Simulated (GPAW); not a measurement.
Two runs for the S K edge of atom 5 in Ag3SI (Pm-3m). Run A: GPAW, LDA, full core hole (charged cell), 10-atom cell with 6.9 Å between holes, 5×5×5 k points, dipole transitions, Gaussian full width 0.9 eV up to 4 eV, rising linearly to 3.5 eV at 25 eV. Run B differs in one choice.

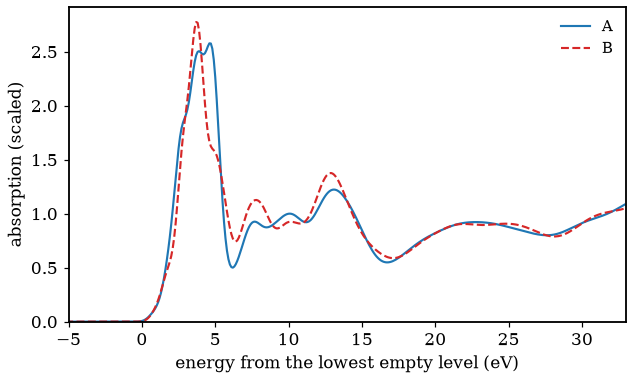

Energy from the lowest empty level; intensity scaled to a mean of 1 over the first 20 eV.

What was changed?
a) the broadening
b) the size of the supercell
c) the volume of the cell
d) the k mesh of the spectrum

(b): run B changes the supercell atoms from 10 to 5. The scaled spectrum changes by 18 % r.m.s. The highest intensity below 16 eV goes from 4.6 eV (2.58) to 3.7 eV (2.77). Other settings could leave a like mark; this is the one that was changed.

Measured cost of the runs behind these results (GPAW, LDA, Ag3SI, cutoff 430 eV), all on 4 MPI ranks of Arm Neoverse V2, shared host:

| run | atoms | k-mesh | spectrum's k-mesh | empty bands | core hole | wall time |
| --- | --- | --- | --- | --- | --- | --- |
| SCF | 5 | 5×5×5 | – | – | – | 6.6 s |
| core-level spectrum | 10 | 4×4×4 | 5×5×5 | 142 | FCH | 1.8 min |
| core-level spectrum | 5 | 4×4×4 | 5×5×5 | 73 | FCH | 20 s |

[Hosts, paths, dates, database ids (printed as entryN), source tags and the programs' standing remarks are cut or masked in the printed files.]

[Lists of maxima count a maximum above −3 eV only where it reaches 4 % of the highest in the window and stands out from its surroundings by 2 % of it (1.5 % where it reaches 55 %); shoulders and weaker maxima are passed over, and of the rest the first, up to two pre-edge ones and the few strongest are named.]
